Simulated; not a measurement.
# B2F4H2O2: one molecule under many settings, part 2 of 2

Gaussian basis; the settings change from run to run. The steps go on from the part before.

## Step 9: wB97/cc-pVDZ

This run has a point charge of 2.00 e beside it.

Input file in.yaml:

```yaml
crystal:
  periodic: [false, false, false]
  atoms:
    - {symbol: F, position_ang: [0.141917, -2.247160, -0.171955]}
    - {symbol: B, position_ang: [-0.328130, -1.046925, 0.167844]}
    - {symbol: F, position_ang: [-1.475536, -1.018822, 0.881830]}
    - {symbol: O, position_ang: [0.759150, -0.148849, 0.806136]}
    - {symbol: B, position_ang: [0.547559, 0.915108, -0.298109]}
    - {symbol: F, position_ang: [-0.135205, 1.984249, 0.168662]}
    - {symbol: F, position_ang: [1.664369, 1.163981, -0.982047]}
    - {symbol: O, position_ang: [-0.385326, -0.075527, -1.035989]}
    - {symbol: H, position_ang: [0.557482, 0.153104, 1.698541]}
    - {symbol: H, position_ang: [-1.263182, 0.269740, -1.231914]}
basis:
  gaussian: {orbitals: cc-pVDZ, point_charges: [{charge: 2.00, position_ang: [6.464, 0.458, 0.025]}]}
hamiltonian: {xc: {name: wB97}}
```

The run is started by

```bash
dft run in.yaml --threads 4 --pin off --events-out ev --progress --plain --max-ram 11315MiB
```

The program printed:

```text
Functional definition: wB97
  name "wB97"
  cite "Chai & Head-Gordon, J. Chem. Phys. 128, 084106 (2008) doi:10.1063/1.2834918"
  cite "Becke, J. Chem. Phys. 107, 8554 (1997) doi:10.1063/1.475007"
  parameter omega = 0.4/bohr
  parameter cx1 = 1.13116
  parameter cx2 = -2.74915
  parameter cx3 = 12.0900
  parameter cx4 = -5.71642
  parameter css1 = -2.55352
  parameter css2 = 11.8926
  parameter css3 = -26.9452
  parameter css4 = 17.0927
  parameter cos1 = 3.99051
  parameter cos2 = -17.0066
  parameter cos3 = 1.07292
  parameter cos4 = 8.88211
  # The coefficients of nought are those of the uniform gas.
  exchange = spin_sum(e_x_unif_sr(omega)*poly(b97_u_x, 1, cx1, cx2, cx3, cx4)) + exact_x_lr(omega)
  correlation = spin_sum(e_c_pw_same_spin*poly(b97_u_same, 1, css1, css2, css3, css4))
      + integral(e_c_pw_opposite_spin*poly(b97_u_opposite, 1, cos1, cos2, cos3, cos4))
1238 factors; their error is unknown
356 factors; integrals over basis functions are off by at most 9.6e-6 eV
mean field evaluation 1: about -16348.2410 eV, gradient 6.3e1 eV
mean field evaluation 2: about -16350.5710 eV, gradient 5.6e1 eV
mean field evaluation 4: about -16354.8817 eV, gradient 1.9e0 eV
mean field evaluation 8: about -16354.7990 eV, gradient 2.3e-2 eV
mean field -16354.79900311 eV, -601.0277776834 hartree, gradient 4.7e-5 eV, S^2 0.000000; 0 other end points of the search recorded, 0 dependent functions left out
reference -16354.79899444 eV, -601.0277773647 hartree; 32, 32 occupied and 90, 90 virtual orbitals, 1238 factors
Total energy: -16354.79899444 eV, -601.0277773647 hartree
```

Wall time 2.8 s (4 threads of Arm Neoverse V1, shared host); peak memory 0.26 GiB.

## Step 10: wB97/x2c-TZVPPall

Edit in.yaml of step 9 so:

```diff
@@ -14,3 +14,4 @@
 basis:
-  gaussian: {orbitals: cc-pVDZ, point_charges: [{charge: 2.00, position_ang: [6.464, 0.458, 0.025]}]}
+  gaussian: {orbitals: x2c-TZVPPall}
 hamiltonian: {xc: {name: wB97}}
+output: {forces: true}
```

The command is unchanged.

The program printed:

```text
Functional definition: wB97
  name "wB97"
  cite "Chai & Head-Gordon, J. Chem. Phys. 128, 084106 (2008) doi:10.1063/1.2834918"
  cite "Becke, J. Chem. Phys. 107, 8554 (1997) doi:10.1063/1.475007"
  parameter omega = 0.4/bohr
  parameter cx1 = 1.13116
  parameter cx2 = -2.74915
  parameter cx3 = 12.0900
  parameter cx4 = -5.71642
  parameter css1 = -2.55352
  parameter css2 = 11.8926
  parameter css3 = -26.9452
  parameter css4 = 17.0927
  parameter cos1 = 3.99051
  parameter cos2 = -17.0066
  parameter cos3 = 1.07292
  parameter cos4 = 8.88211
  # The coefficients of nought are those of the uniform gas.
  exchange = spin_sum(e_x_unif_sr(omega)*poly(b97_u_x, 1, cx1, cx2, cx3, cx4)) + exact_x_lr(omega)
  correlation = spin_sum(e_c_pw_same_spin*poly(b97_u_same, 1, css1, css2, css3, css4))
      + integral(e_c_pw_opposite_spin*poly(b97_u_opposite, 1, cos1, cos2, cos3, cos4))
1384 factors; their error is unknown
418 factors; integrals over basis functions are off by at most 1.4e-5 eV
mean field evaluation 1: about -16366.4774 eV, gradient 7.3e1 eV
mean field evaluation 2: about -16368.5220 eV, gradient 6.8e1 eV
mean field evaluation 4: about -16374.1378 eV, gradient 2.2e0 eV
mean field evaluation 8: about -16374.1270 eV, gradient 3.8e-2 eV
mean field -16374.12701873 eV, -601.7380691565 hartree, gradient 5.1e-5 eV, S^2 0.000000; 0 other end points of the search recorded, 0 dependent functions left out
the calculation of the forces begins
reference -16374.12700722 eV, -601.7380687333 hartree; 32, 32 occupied and 244, 244 virtual orbitals, 1384 factors
Total energy: -16374.12700722 eV, -601.7380687333 hartree
Relativity: scalar
Atom 0 at     0.141917    -2.247160    -0.171955 Å, force     0.208277    -0.535604    -0.150754 eV/Å
Atom 1 at    -0.328130    -1.046925     0.167844 Å, force     0.087093     0.033477    -0.052441 eV/Å
Atom 2 at    -1.475536    -1.018822     0.881830 Å, force    -0.481984     0.039071     0.300938 eV/Å
Atom 3 at     0.759150    -0.148849     0.806136 Å, force     0.177564     0.023880     0.434330 eV/Å
Atom 4 at     0.547559     0.915108    -0.298109 Å, force     0.026862    -0.101634    -0.020353 eV/Å
Atom 5 at    -0.135205     1.984249     0.168662 Å, force    -0.306055     0.433371     0.207265 eV/Å
Atom 6 at     1.664369     1.163981    -0.982047 Å, force     0.497468     0.112451    -0.304669 eV/Å
Atom 7 at    -0.385326    -0.075527    -1.035989 Å, force    -0.309403     0.055126    -0.349453 eV/Å
Atom 8 at     0.557482     0.153104     1.698541 Å, force     0.039910    -0.029460    -0.048880 eV/Å
Atom 9 at    -1.263182     0.269740    -1.231914 Å, force     0.060268    -0.030678    -0.015984 eV/Å
Dipole moment:    -0.305920     0.183406     0.197344 e Å
```

Run time: 8 s. Hardware: 4 threads of Arm Neoverse V1, shared host; peak memory 0.62 GiB.

Largest force 0.594 eV/Å, dipole 1.96 D.

## Step 11: The runs in one table

| level | charge | multiplicity | geometry | functions | energy (eV) | time |
| --- | --- | --- | --- | --- | --- | --- |
| PBE-QIDH/def2-SVP | 0 | 1 | relaxed | 122 | -16322.008 | 5.5 s |
| B2PLYP/6-31++G** | -1 | 2 | shaken | 164 | -16341.964 | 85 s |
| BHLYP/def2-SVP | 0 | 3 | relaxed | 122 | -16327.532 | 4.9 s |
| B3LYP5/cc-pVTZ | 0 | 1 | relaxed | 268 | -16356.511 | 2.4 s |
| B97/def2-mTZVPP | 0 | 1 | relaxed | 192 | -16357.873 | 5.5 s |
| PBE-QIDH/def2-TZVP | 0 | 3 | relaxed | 260 | -16335.586 | 17 s |
| revPBE0/cc-pVTZ-DK | 0 | 1 | shaken | 268 | -16364.442 | 3.4 s |
| wB97/cc-pVDZ | 0 | 1 | relaxed, point charge | 122 | -16354.799 | 2.8 s |
| wB97/x2c-TZVPPall | 0 | 1 | relaxed | 276 | -16374.127 | 8 s |

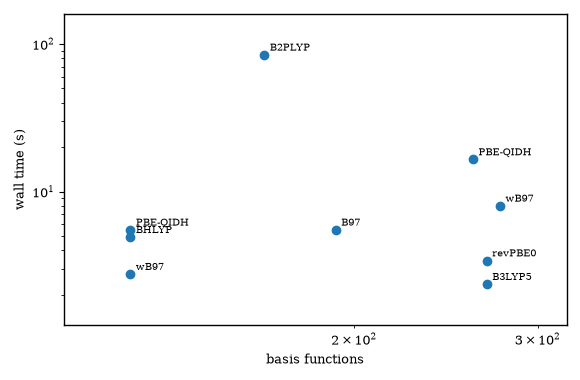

Wall time against the number of basis functions (shared host).

## Step 12: Results

This closing draws on all 2 parts.

```
                                         quantity                   value
                                             runs                       9
                                         quickest   B3LYP5/cc-pVTZ, 2.4 s
                                          slowest  B2PLYP/6-31++G**, 85 s
spread of total energies, same state and geometry                 52.1 eV
                  dipole, same state and geometry          1.92 to 2.15 D
```

What this shows: Run time spans a factor of 36, from B3LYP5/cc-pVTZ to B2PLYP/6-31++G**. The jobs differ in tasks and options as well as level. Total energies at one charge and spin differ by 52 eV between levels, so only differences within one level mean anything. At the PBE0-D4/def2-TZVP geometry and in the same state, the sound runs without point charges leave forces up to 0.59 eV/Å (wB97/x2c-TZVPPall). At that geometry and state the dipole changes by 12 % between the lowest and highest value.
